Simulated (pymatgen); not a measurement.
# Powder pattern of ZnIn₂S₄

ZnIn₂S₄ is hexagonal, space group P6₃mc (No. 186). This is a computed pattern, not a measured one: kinematic X-ray intensities for Cu Kα₁ radiation (1.5406 Å) from 5° to 45°, with B factors of 0.5 to 1.1 Å² and neutral spherical atoms. Lines under 1 % of the strongest are left out.

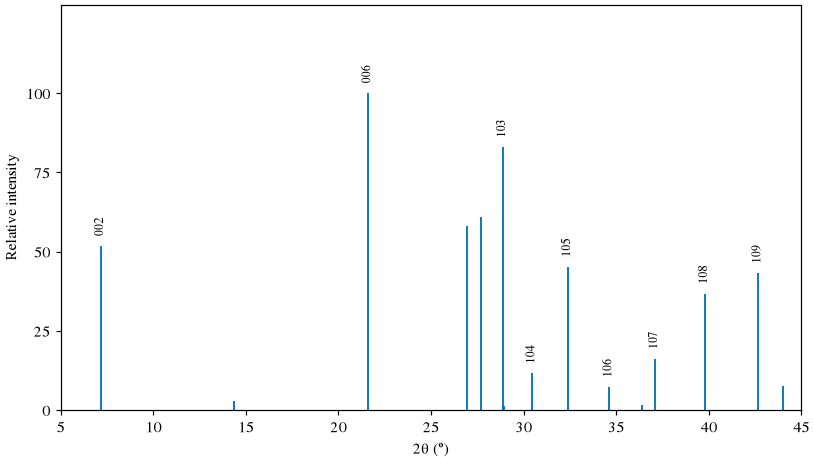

## Exercises

1. Where would the line at 26.96° stand with Mo Kα radiation (0.71073 Å)?
2. What d belongs to the highest line, at 2θ = 21.59°?
3. How many lines reach a fifth of the strongest?

## Answers

1. The spacing stays at 3.304 Å, so sin θ = 0.71073 / (2 × 3.304) = 0.1076 and 2θ = 12.3°.
2. d = λ / (2 sin θ) = 1.5406 / (2 × sin 10.795°) = 4.113 Å; the planes are (006).
3. Eight: at 7.2°, 21.6°, 27.0°, 27.7°, 28.9°, 32.4°, 39.8° and 42.7°.

Measured cost: 2.2 s on 1 thread of Arm Neoverse N1, shared host (pymatgen, X-ray powder pattern, ZnIn2S4).
